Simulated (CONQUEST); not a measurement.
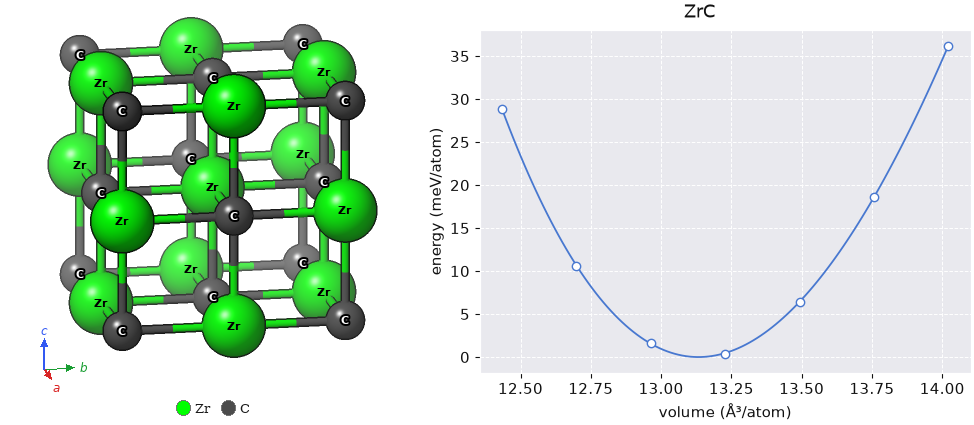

The plot gives the computed energy against volume for ZrC, space group Fm-3m (No. 225). The conventional cell is drawn beside the plot.

The given structure:
```
CELL_PARAMETERS angstrom
3.34462 0.00000 0.00000
0.00000 3.34462 0.00000
0.00000 0.00000 4.73000
ATOMIC_POSITIONS crystal
Zr 0.00000 0.00000 0.50000
Zr 0.50000 0.50000 0.00000
C 0.00000 0.00000 0.00000
C 0.50000 0.50000 0.50000
```

How it was computed, with CONQUEST 1.3: DFT in numerical atomic orbitals with pseudopotentials, no spin polarisation; energies at scaled volumes of the given cell, shape and fractions fixed, counted from the fit's minimum, third-order Birch-Murnaghan fit. Level: PBE.

| setting | value |
| --- | --- |
| k mesh | 8×8×6 |
| occupations | Fermi–Dirac |
| smearing width | 0.05 eV |
| potentials | PseudoDojo NC PBE |
| program settings | basis DZP, grid points 32,32,48 |

From this curve and the settings, what does the calculation give for the pressure at the same points?

The pressure falls from 13.99 GPa at volume 12.43 Å³/atom to −12.57 GPa at 14.02 Å³/atom, and changes sign near 13.14 Å³/atom.

```csv
volume (Å³/atom),pressure (GPa)
12.43,13.99
12.70,8.04
12.96,3.18
13.23,-1.59
13.49,-5.70
13.76,-9.04
14.02,-12.57
```

Run time: the PBE equation of state behind this took 12 min of wall time on one thread of Intel Xeon 6975P-C (Granite Rapids). The host was shared, so the time is rough.
